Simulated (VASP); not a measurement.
# Electron bands of SrIr₂

SrIr₂ in the cubic space group Fd3̄m, a = 7.709 Å. The plot shows bands computed with r²SCAN in VASP (6 × 6 × 6 k-points). Zero is the Fermi level.

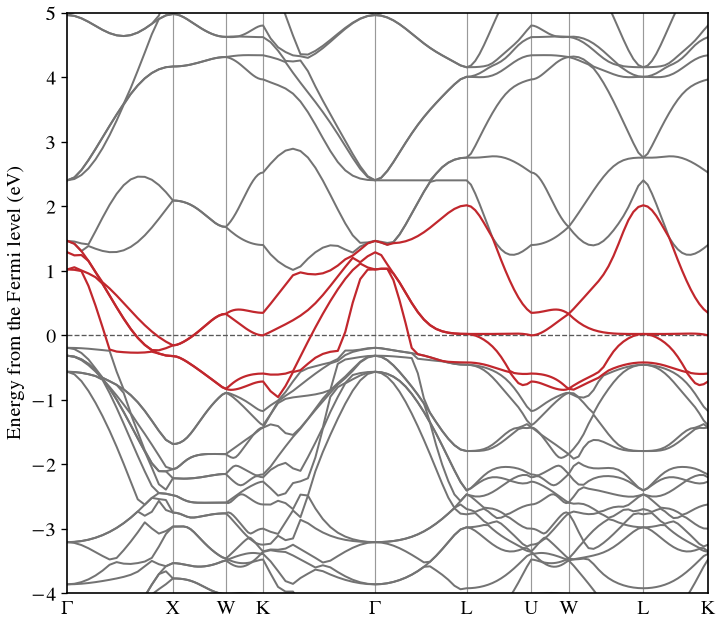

There is no gap: four bands pass through the Fermi level on the path. The lowest of them runs from −0.96 eV between K and Γ (about 13 % of the way from K) to 1.03 eV between Γ and L (about 13 % of the way from Γ). Another, higher up, runs from −0.83 eV at W to 1.11 eV between Γ and K (about 13 % of the way from Γ). The run leaves out spin–orbit coupling, which for Ir splits and shifts bands noticeably.

Cost of the run (VASP, SCF and bands, r2SCAN, SrIr2, 6 atoms, k-mesh 6×6×6, cutoff 400 eV): 5 min of wall time on 4 MPI ranks of Intel Xeon Platinum 8259CL at 2.50GHz (Skylake/Cascade Lake), shared host.
